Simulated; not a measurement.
# V_H (site 1) in BeH2 (Ibam), charge 0

Aim: the structure, spin and electronic states of V_H (site 1) in BeH2 (Ibam) with charge 0. The model is a cell of 72 host atoms with 1 H taken out.

Program: an electronic-structure code. Level of theory: plane-wave PAW DFT, PBEsol; relaxation and single points of a defect supercell. Results are calculated unless marked as measured.

### 1. Starting point

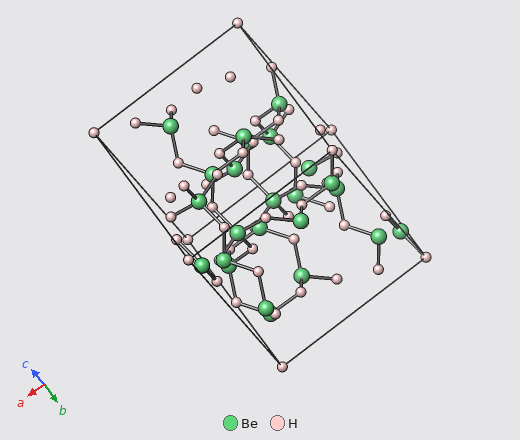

The starting structure, seen slightly off an axis (beryllium green, hydrogen pink). Bonds to atoms that aren't drawn are left out. Some periodic images of atoms are drawn too.

The cell holds 71 atoms: 24 Be and 47 H. Its edges and angles: a = 11.555 Å, b = 8.530 Å, c = 9.625 Å, α = 78.8°, β = 46.4°, γ = 54.8°. It derives from BeH2 (space group Ibam). Nearest the centre at fractional (0.751, 0.403, 0.338): Be12 at 1.43 Å, Be4 at 1.44 Å, H32 at 2.13 Å, H39 at 2.32 Å, H52 at 2.33 Å, H48 at 2.38 Å, H68 at 2.41 Å, H60 at 2.48 Å.

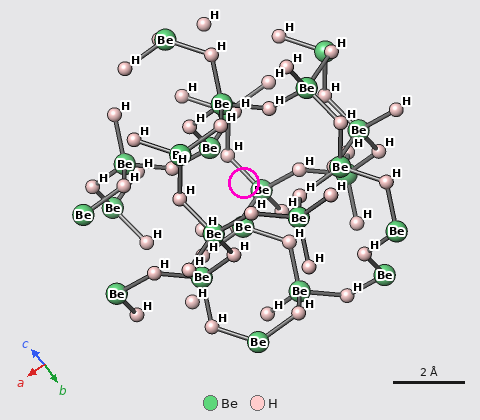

The atoms within 5 Å of the centre. A ring marks the centre wherever it is empty. Bonds to atoms that aren't drawn are left out.

Screening for the image-charge correction: ε∞ = (3.63, 3.74, 3.59), ε0 = (4.37, 5.16, 5.26), from a response run on this crystal (DFPT, PBEsol) at that run's own cell.

The cell's shortest repeat is 8.0 Å.

The run is spin-polarised, with the moment locked to 1 μB.

### 2. Relaxation, PBEsol

Each atom starts 0.05 Å or so off its site in a random direction. Forces are taken at one point at (¼, ¼, ¼). The electron count is odd, so at least one spin is unpaired; this run locks the moment at 1 μB.

Contents of q0_M1.relax/input.yaml:

```yaml
crystal:
  lattice:
    - [0.0, 8.75735955, 7.53777216]
    - [3.99332615, 0.0, 7.53777216]
    - [3.99332615, 8.75735955, 0.0]
  atoms:
    - { symbol: Be, position: [0.125, 0.625, 0.375] }
    - { symbol: Be, position: [0.375, 0.875, 0.625] }
    - { symbol: Be, position: [0.625, 0.125, 0.875] }
    - { symbol: Be, position: [0.875, 0.375, 0.125] }
    - { symbol: Be, position: [0.125, 0.625, 0.875] }
    - { symbol: Be, position: [0.375, 0.875, 0.125] }
    - { symbol: Be, position: [0.625, 0.125, 0.375] }
    - { symbol: Be, position: [0.875, 0.375, 0.625] }
    - { symbol: Be, position: [0.02468412, 0.47531588, 0.64340939] }
    - { symbol: Be, position: [0.27468412, 0.72531588, 0.89340939] }
    - { symbol: Be, position: [0.52468412, 0.97531588, 0.14340939] }
    - { symbol: Be, position: [0.77468412, 0.22531588, 0.39340939] }
    - { symbol: Be, position: [0.14340939, 0.35659061, 0.02468412] }
    - { symbol: Be, position: [0.39340939, 0.60659061, 0.27468412] }
    - { symbol: Be, position: [0.64340939, 0.85659061, 0.52468412] }
    - { symbol: Be, position: [0.89340939, 0.10659061, 0.77468412] }
    - { symbol: Be, position: [0.10659061, 0.89340939, 0.22531588] }
    - { symbol: Be, position: [0.35659061, 0.14340939, 0.47531588] }
    - { symbol: Be, position: [0.60659061, 0.39340939, 0.72531588] }
    - { symbol: Be, position: [0.85659061, 0.64340939, 0.97531588] }
    - { symbol: Be, position: [0.22531588, 0.77468412, 0.60659061] }
    - { symbol: Be, position: [0.47531588, 0.02468412, 0.85659061] }
    - { symbol: Be, position: [0.72531588, 0.27468412, 0.10659061] }
    - { symbol: Be, position: [0.97531588, 0.52468412, 0.35659061] }
    - { symbol: H, position: [0.16190418, 0.99209117, 0.24854513] }
    - { symbol: H, position: [0.41190418, 0.24209117, 0.49854513] }
    - { symbol: H, position: [0.66190418, 0.49209117, 0.74854513] }
    - { symbol: H, position: [0.91190418, 0.74209117, 0.99854513] }
    - { symbol: H, position: [0.00790883, 0.83809582, 0.40254049] }
    - { symbol: H, position: [0.25790883, 0.08809582, 0.65254049] }
    - { symbol: H, position: [0.50790883, 0.33809582, 0.90254049] }
    - { symbol: H, position: [0.75790883, 0.58809582, 0.15254049] }
    - { symbol: H, position: [0.24854513, 0.59745951, 0.66190418] }
    - { symbol: H, position: [0.49854513, 0.84745951, 0.91190418] }
    - { symbol: H, position: [0.74854513, 0.09745951, 0.16190418] }
    - { symbol: H, position: [0.99854513, 0.34745951, 0.41190418] }
    - { symbol: H, position: [0.09745951, 0.74854513, 0.99209117] }
    - { symbol: H, position: [0.34745951, 0.99854513, 0.24209117] }
    - { symbol: H, position: [0.59745951, 0.24854513, 0.49209117] }
    - { symbol: H, position: [0.84745951, 0.49854513, 0.74209117] }
    - { symbol: H, position: [0.21958051, 0.78041949, 0.46069034] }
    - { symbol: H, position: [0.46958051, 0.03041949, 0.71069034] }
    - { symbol: H, position: [0.71958051, 0.28041949, 0.96069034] }
    - { symbol: H, position: [0.96958051, 0.53041949, 0.21069034] }
    - { symbol: H, position: [0.21069034, 0.28930966, 0.46958051] }
    - { symbol: H, position: [0.46069034, 0.53930966, 0.71958051] }
    - { symbol: H, position: [0.71069034, 0.78930966, 0.96958051] }
    - { symbol: H, position: [0.96069034, 0.03930966, 0.21958051] }
    - { symbol: H, position: [0.03041949, 0.46958051, 0.78930966] }
    - { symbol: H, position: [0.28041949, 0.71958051, 0.03930966] }
    - { symbol: H, position: [0.53041949, 0.96958051, 0.28930966] }
    - { symbol: H, position: [0.78041949, 0.21958051, 0.53930966] }
    - { symbol: H, position: [0.03930966, 0.96069034, 0.78041949] }
    - { symbol: H, position: [0.28930966, 0.21069034, 0.03041949] }
    - { symbol: H, position: [0.53930966, 0.46069034, 0.28041949] }
    - { symbol: H, position: [0.78930966, 0.71069034, 0.53041949] }
    - { symbol: H, position: [0.15254049, 0.50145487, 0.25790883] }
    - { symbol: H, position: [0.40254049, 0.75145487, 0.50790883] }
    - { symbol: H, position: [0.65254049, 0.00145487, 0.75790883] }
    - { symbol: H, position: [0.90254049, 0.25145487, 0.00790883] }
    - { symbol: H, position: [0.00145487, 0.65254049, 0.58809582] }
    - { symbol: H, position: [0.25145487, 0.90254049, 0.83809582] }
    - { symbol: H, position: [0.50145487, 0.15254049, 0.08809582] }
    - { symbol: H, position: [0.75145487, 0.40254049, 0.33809582] }
    - { symbol: H, position: [0.24209117, 0.41190418, 0.84745951] }
    - { symbol: H, position: [0.49209117, 0.66190418, 0.09745951] }
    - { symbol: H, position: [0.74209117, 0.91190418, 0.34745951] }
    - { symbol: H, position: [0.99209117, 0.16190418, 0.59745951] }
    - { symbol: H, position: [0.08809582, 0.25790883, 0.00145487] }
    - { symbol: H, position: [0.33809582, 0.50790883, 0.25145487] }
    - { symbol: H, position: [0.58809582, 0.75790883, 0.50145487] }
    - { symbol: H, position: [0.83809582, 0.00790883, 0.75145487] }
  supercell: [1, 1, 1]
  defects: [{ vacancy: 63 }]
basis:
  ecutwfc: 420
  xc_grid: 2
hamiltonian:
  xc: pbesol
kpoints:
  mp_grid: { grid: [1, 1, 1], shift: [0.25, 0.25, 0.25] }
magnetization:
  spin_polarized: true
  initial_magnetization: 1
  spin_locking: { lock_magnetization: hard }
scf:
  occupations: { method: fixed }
  max_iter: 100
output:
  forces: true
  charged_corrections: { epsilon: [3.63, 3.74, 3.59], static_epsilon: [4.37, 5.16, 5.26] }
relax:
  f_tol: 0.02
  max_steps: 80
  random_displacement: { amplitude: 0.05, seed: 8480 }
checkpoint:
  write: "../q0_M1.relax.run"
  compress: false
  write_wavefunctions: true
  write_every: 100000
```

Command:

```sh
$ dft run input.yaml --threads 4 --pin off --max-ram 7536MiB --backend cpu --events-out ev --progress --plain --runs-dir out
```

Numbers of over 12 decimals in the logs are rounded to 6 here.

Output:

```text
[... repeated set-up lines and file paths are left out, and long positions are rounded to six places ...]
Engine: dft, x86_64-unknown-linux-gnu
Pseudopotentials: kind: paw
Pseudopotential: Be, paw, valence charge 2, recommended cutoff 420 eV (normal), Be.paw
Pseudopotential: H, paw, valence charge 1, recommended cutoff 420 eV (normal), H.paw
Functional definition: PBEsol
  exchange = pbesol_x
  correlation = pbesol_c
Crystal: 71 atoms, lattice volume = 527.207 Å³
Basis set: ecut = 420 eV, 10305 PW (Γ), exchange–correlation on 160×120×144 points (8 copies of the dense FFT grid, shifted against one another)
Bands: 119, of which v1, the nominal top of the filled ones, is band 48 counted from 1 (47 counted from 0)
Symmetry: 1 space group operations
k-points: 1
Non-local potential: Be, projectors of the file, l = 0: 2, l = 1: 2, l = 2: 1
Non-local potential: H, projectors of the file, l = 0: 2, l = 1: 1
PAW form: soft (Blöchl's): semilocal exchange-correlation on the pseudo side does not see the compensation charge
PAW frozen core: Be, regenerated for the run's functional, and the local potential with it (the file was generated under x = pbe(κ = 0.804, μ = 0.219515), c = pbe(β = 0.066725))
PAW one-centre angular grid: Be, 110 points (default); XC on 64 Gauss nodes
PAW one-centre angular grid: H, 110 points (default); XC on 64 Gauss nodes
Initial density: superposition of atomic densities (chi_scale 0.1, normalization cell, long waves kept (reshape's long-wave potential 0.03 eV rms))
Starting moments: Σ|m| = 1 μB on 71 of 71 sites
Initial wavefunctions: pseudopotential atomic-orbital guess
Functional: x = pbesol(κ = 0.804, μ = 0.123457), c = pbesol(β = 0.046)
SCF iter   1: F=—  HF=-2915.265092 eV  |F-HF|=—  |Δ(HF+E_count)|=         —  Δρ=4.38e-2 (↑4.24e-2 ↓4.38e-2)  dr2=3.35e1  dr2_m=8.82e-2  M=1.000 μB ∫|m|=1.014 μB  β_m=0.30  ethr=3.10e-3  ⟨swp⟩=5.0  Hψ=990  notcnv=0  defer=134
preconditioner: auto → Resta (q_TF=auto, 2.050 Å⁻¹)  ε∞=2.6  [insulator: Δε(μ)=2.095 eV  Ē_g=12.496 eV  n_scr=78 (ndim 8)  ℏωp=15.8 eV  f_vac=0.000  ε∞_Penn≈2.6]
spin=Collinear: Resta preconditioning applied to the charge; magnetization (m = ρ↑ − ρ↓) channel mixes plain (no charge-response kernel on spin).
SCF iter   2: F=—  HF=-2909.422614 eV  |F-HF|=—  |Δ(HF+E_count)|=    5.84e0  Δρ=3.04e-2 (↑2.93e-2 ↓3.04e-2)  dr2=1.68e1  dr2_m=5.11e-2  M=1.000 μB ∫|m|=1.014 μB  β_m=0.65  ethr=3.10e-3  ⟨swp⟩=3.0  Hψ=351  notcnv=0  defer=138
SCF iter   3: F=—  HF=-2903.801773 eV  |F-HF|=—  |Δ(HF+E_count)|=    5.62e0  Δρ=2.16e-3 (↑2.16e-3 ↓2.06e-3)  dr2=5.90e-2  dr2_m=4.80e-4  M=1.000 μB ∫|m|=1.054 μB  β_m=0.82  ethr=3.10e-3  ⟨swp⟩=2.0  Hψ=286  notcnv=0  defer=133
SCF iter   4: F=—  HF=-2903.843558 eV  |F-HF|=—  |Δ(HF+E_count)|=   4.18e-2  Δρ=4.32e-4 (↑4.32e-4 ↓4.11e-4)  dr2=4.58e-3  dr2_m=2.90e-5  M=1.000 μB ∫|m|=1.060 μB  β_m=0.91  ethr=6.22e-5  ⟨swp⟩=3.0  Hψ=353  notcnv=0  defer=139
SCF iter   5: F=—  HF=-2903.848674 eV  |F-HF|=—  |Δ(HF+E_count)|=   5.12e-3  Δρ=6.42e-5 (↑6.10e-5 ↓6.42e-5)  dr2=1.12e-4  dr2_m=8.68e-7  M=1.000 μB ∫|m|=1.062 μB  β_m=0.93  ethr=4.82e-6  ⟨swp⟩=2.0  Hψ=205  notcnv=0  defer=139
SCF iter   6: F=—  HF=-2903.848792 eV  |F-HF|=—  |Δ(HF+E_count)|=   1.17e-4  Δρ=1.61e-5 (↑1.61e-5 ↓1.60e-5)  dr2=7.87e-6  dr2_m=5.30e-8  M=1.000 μB ∫|m|=1.062 μB  β_m=0.95  ethr=1.18e-7  ⟨swp⟩=2.0  Hψ=202  notcnv=0  defer=139
SCF iter   7: F=-2903.848801 eV  HF=-2903.848800 eV  |F-HF|=1.81e-7  |Δ(HF+E_count)|=   8.95e-6  Δρ=2.57e-6 (↑2.51e-6 ↓2.57e-6)  dr2=1.45e-7  dr2_m=1.74e-9  M=1.000 μB ∫|m|=1.062 μB  ethr=8.28e-9  ⟨swp⟩=3.0  Hψ=436  notcnv=0
SCF 1 converged in 7 iterations: F = -2903.848801 eV  dr2 = 1.45e-7
  greatest PAW one-centre occupation: 0.394 electrons in one spin orbital (limit 2), on the Be atom at site 11 (counted from 0), in its partial waves of l = 0
relax step   1: F+E_penalty+E_count = -2903.84880068 eV  Δ(F+E_penalty+E_count) = +0.000e0 eV  max|allowed force component| = 1.106e0 eV/Å  Δτ_max = 0.0000 Å  (7 SCF iters, dr2 threshold 1.00e-5 eV, accepted)
[... the SCF cycles and remarks between the steps are left out from here to the last step ...]
relax step   2: F+E_penalty+E_count = -2904.54244611 eV  Δ(F+E_penalty+E_count) = -6.936e-1 eV  max|allowed force component| = 4.793e-1 eV/Å  Δτ_max = 0.0765 Å  (5 SCF iters, dr2 threshold 7.65e-5 eV, accepted)
relax step   3: F+E_penalty+E_count = -2904.70372166 eV  Δ(F+E_penalty+E_count) = -1.613e-1 eV  max|allowed force component| = 2.647e-2 eV/Å  Δτ_max = 0.1644 Å  (6 SCF iters, dr2 threshold 1.44e-5 eV, accepted)
relax step   4: F+E_penalty+E_count = -2904.70609127 eV  Δ(F+E_penalty+E_count) = -2.370e-3 eV  max|allowed force component| = 1.923e-2 eV/Å  Δτ_max = 0.0427 Å  (6 SCF iters, accepted)
SCF iter   1: F=—  HF=-2904.706946 eV  |F-HF|=—  |Δ(HF+E_count)|=         —  Δρ=3.04e-4 (↑2.82e-4 ↓3.04e-4)  dr2=1.16e-3  dr2_m=1.01e-5  M=1.000 μB ∫|m|=1.065 μB  β_m=0.30  ethr=1.37e-5  ⟨swp⟩=5.0  Hψ=429  notcnv=0  defer=139
SCF iter   2: F=—  HF=-2904.706819 eV  |F-HF|=—  |Δ(HF+E_count)|=   1.26e-4  Δρ=2.16e-4 (↑2.00e-4 ↓2.16e-4)  dr2=5.74e-4  dr2_m=6.09e-6  M=1.000 μB ∫|m|=1.065 μB  β_m=0.65  ethr=1.23e-6  ⟨swp⟩=1.0  Hψ=254  notcnv=0  defer=139
SCF iter   3: F=—  HF=-2904.706698 eV  |F-HF|=—  |Δ(HF+E_count)|=   1.21e-4  Δρ=1.06e-5 (↑1.06e-5 ↓7.89e-6)  dr2=1.49e-6  dr2_m=1.43e-7  M=1.000 μB ∫|m|=1.066 μB  β_m=0.74  ethr=6.04e-7  ⟨swp⟩=2.5  Hψ=187  notcnv=0  defer=132
SCF iter   4: F=—  HF=-2904.706704 eV  |F-HF|=—  |Δ(HF+E_count)|=   5.56e-6  Δρ=3.05e-6 (↑3.05e-6 ↓2.30e-6)  dr2=1.10e-7  dr2_m=1.37e-8  M=1.000 μB ∫|m|=1.066 μB  β_m=0.87  ethr=1.05e-10  ⟨swp⟩=4.0  Hψ=516  notcnv=0
SCF iter   5: F=-2904.706704 eV  HF=-2904.706704 eV  |F-HF|=2.64e-9  |Δ(HF+E_count)|=   8.05e-8  Δρ=4.31e-7 (↑3.39e-7 ↓4.31e-7)  dr2=2.71e-9  dr2_m=2.92e-10  M=1.000 μB ∫|m|=1.066 μB  ethr=1.05e-10  ⟨swp⟩=3.0  Hψ=436  notcnv=0
SCF 5 converged in 5 iterations: F = -2904.706704 eV  dr2 = 2.71e-9
relax step   5: F+E_penalty+E_count = -2904.70670363 eV  Δ(F+E_penalty+E_count) = -6.124e-4 eV  max|allowed force component| = 4.372e-3 eV/Å  Δτ_max = 0.0154 Å  (5 SCF iters, accepted)
NSCF: frozen V_eff on 1 k-points
the band table was solved once a step of the walk had ended and its energy, with any forces and stress, was formed, with the checks that follow a solve (1585 applications of the Hamiltonian). They found nothing against the state; [...]
SCF converged after 5 iterations
Magnetization: 1.0000 μB (48.0000 up, 47.0000 down)
Absolute magnetization: 1.0659 μB (∫|ρ↑−ρ↓|, with the PAW one-centre terms)
Spin contamination: 0.0025 ħ² per cell (⟨S²⟩ above its minimum at these occupations)
Per-site moments (μB) at R_I (Å): [(0.00132136, 0.591391), (0.00016905, 0.591275), (0.000154622, 0.591112), [... 68 left out ...]
Free energy (F): -2904.706704 eV
Harris-Foulkes:  -2904.706704 eV  (|F-HF|=2.64e-9)
Internal energy: -2904.706704 eV  (E = F + TS)
E sigma→0 (E₀):  -2904.706704 eV
Fermi energy:    1.217243 (↑ 1.217243, ↓ -1.221198) eV
--- Per-component energies (eV) ---
  E_band       = -329.889623
  E_kinetic    = 1118.981030
  E_local      = -1008.622617  (includes V_loc(G=0)·N_el)
  E_nonlocal   = 183.165622
  E_hartree    = 231.148257
  E_xc         = -872.356963
  E_vxc        = -1022.133780  (∫ρ·V_xc dr)
  E_paw        = -1397.708696  (= ΣΔE_a)
  E_vpaw       = -63.515404  (= ΣTr[D̂ρ^β])
  E_aug_tail   = -0.060858  (compensation charges beyond the density's cutoff)
  E_ewald      = -1159.481231
  E_core_change = 0.228752  (= ΣΔE_core)
  E_smearing   = -0.000000  (= −TS)
  E_closure    = -0.000000  (closes the sum)
  Σ components = -2904.706704   (vs F -2904.706704, Δ=0.00e0)
--- Forces (eV/Å), atoms counted from 1 ---
  atom   1  Be    -0.00221042    -0.00073583    -0.00018593
  atom   2  Be    -0.00065342     0.00159544    -0.00044600
  [... 1 atom left out ...]
  atom   4  Be    -0.00298676    -0.00119463     0.00069940
  [... 7 atoms left out ...]
  atom  12  Be    -0.00370742    -0.00158781    -0.00094309
  [... 19 atoms left out ...]
  atom  32  H     -0.00163078     0.00075382    -0.00437247
  [... 6 atoms left out ...]
  atom  39  H      0.00054623     0.00078634    -0.00077782
  [... 6 atoms left out ...]
  atom  46  H      0.00000100    -0.00018577     0.00060451
  [... 1 atom left out ...]
  atom  48  H      0.00293889     0.00023074     0.00053978
  [... 3 atoms left out ...]
  atom  52  H      0.00342143     0.00028445     0.00258935
  [... 7 atoms left out ...]
  atom  60  H      0.00033130     0.00036768     0.00363908
  [... 7 atoms left out ...]
  atom  68  H      0.00319912    -0.00130330    -0.00041691
  [... 1 atom left out ...]
  atom  70  H      0.00163877    -0.00140091     0.00049924
  [... 1 atom left out ...]
  max |Σ_I F_I| component: 1.35e-5 eV/Å
--- Band table (eV) ---
  k-point 0 ↑: bands = ["-7.9614", "-6.8721", "-6.7053", "-6.6100", [... 111 left out ...] "12.1336", "12.3308", "12.4745", "12.5596"]
  k-point 0 ↓: bands = ["-7.9342", "-6.8516", "-6.6826", "-6.5845", [... 111 left out ...] "12.1937", "12.3885", "12.5236", "12.6075"]
--- Relaxed structure (5 steps of the walk, 5 accepted, 0 SCFs on fresh bases) ---
  F+E_penalty+E_count = -2904.70670363 eV   max|allowed force component| = 4.372e-3 eV/Å
  atoms:
    - { symbol: Be, position: [0.124266, 0.625383, 0.374622] }
    - { symbol: Be, position: [0.374506, 0.874127, 0.623646] }
    [... 1 atom left out ...]
    - { symbol: Be, position: [0.876527, 0.371151, 0.116589] }
    [... 7 atoms left out ...]
    - { symbol: Be, position: [0.778690, 0.221784, 0.385341] }
    [... 19 atoms left out ...]
    - { symbol: H, position: [0.756696, 0.587379, 0.158671] }
    [... 6 atoms left out ...]
    - { symbol: H, position: [0.599808, 0.243784, 0.495539] }
    [... 6 atoms left out ...]
    - { symbol: H, position: [0.464632, 0.543170, 0.711262] }
    [... 1 atom left out ...]
    - { symbol: H, position: [0.968638, 0.039252, 0.209070] }
    [... 3 atoms left out ...]
    - { symbol: H, position: [0.792061, 0.236214, 0.519266] }
    [... 7 atoms left out ...]
    - { symbol: H, position: [0.904188, 0.257720, -0.008344] }
    [... 7 atoms left out ...]
    - { symbol: H, position: [0.085358, 0.252464, 0.008192] }
    [... 1 atom left out ...]
    - { symbol: H, position: [0.588029, 0.755443, 0.500523] }
    [... 1 atom left out ...]
```

Run time: 21 s. Hardware: 4 threads of Intel Xeon 6975P-C (Granite Rapids), shared host; peak memory 1.1 GiB; 79 s of CPU time.

The steps of the relaxation:

```
step  energy less that of the first step (eV)  largest force component (eV/Å)
   1                                   0.0000                          1.1061
   2                                  -0.6936                          0.4793
   3                                  -0.8549                          0.0265
   4                                  -0.8573                          0.0192
   5                                  -0.8579                          0.0044
```

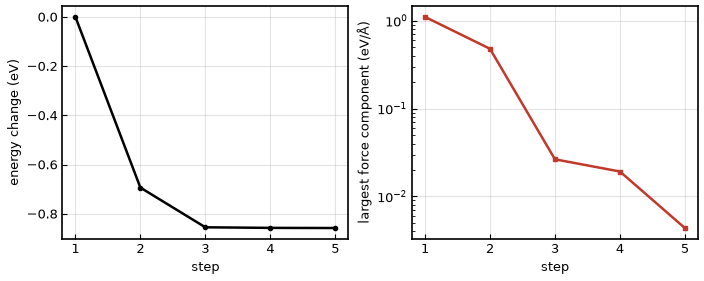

Energy and largest force along the relaxation.

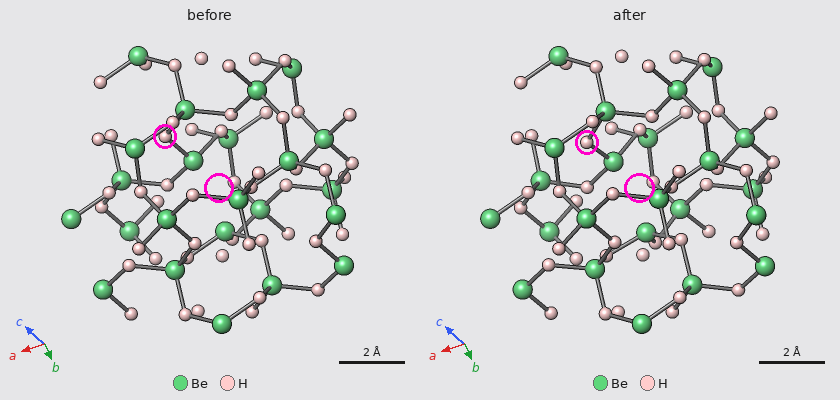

Before and after: the atoms that start within 5 Å of the centre. H52, which moves most, is ringed if it is among them. A ring with no atom in it marks the empty centre. Bonds to atoms that aren't drawn are left out.

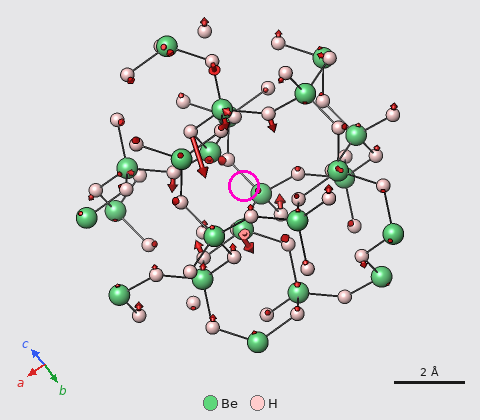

Displacements in the relaxation from the typed sites near the centre, exaggerated, the mean shift taken out; the longest in the cell stands for 0.23 Å. A ring marks the centre wherever it is empty. Bonds to atoms that aren't drawn are left out.

The atoms that moved most (Å, from the sites as typed, ahead of the random displacement, the mean shift of all atoms taken out):

```
atom      dx      dy      dz  length
 H52  -0.010  -0.069   0.217   0.228
 H60  -0.036  -0.124   0.063   0.143
 H31  -0.067  -0.084   0.008   0.108
 H43   0.016   0.011  -0.080   0.082
 H48  -0.038  -0.018   0.063   0.076
 Be4  -0.045  -0.056  -0.014   0.073
 H46  -0.014  -0.034   0.062   0.072
 H68   0.009   0.039  -0.058   0.071
```

The largest force component ends at 0.0044 eV/Å, within the tolerance of 0.02 eV/Å. The energy fell by 0.86 eV, counted from the randomly displaced start.

The atoms nearest to the centre after the run:

```
atom  distance (Å)
Be12         1.431
 Be4         1.494
 H32         2.093
 H52         2.162
 H39         2.340
 H68         2.365
 H48         2.382
 H46         2.449
 H70         2.505
```

(Part 1 of 2 ends here.)

[Logs are printed without paths, hosts, clocks, repeated set-up lines and the standing remarks that a program may print on its own settings, such as how far it seeks lower states.]

[Hosts, paths, dates, database ids (printed as entryN), source tags and the programs' standing remarks are cut or masked in the printed files.]

[A defect's name tells the site on which it was built; relaxed atoms can leave that site.]

[For some hosts the program warned that the k-mesh of the response run may be too coarse for force constants and the static dielectric constant; such warnings are not shown here.]
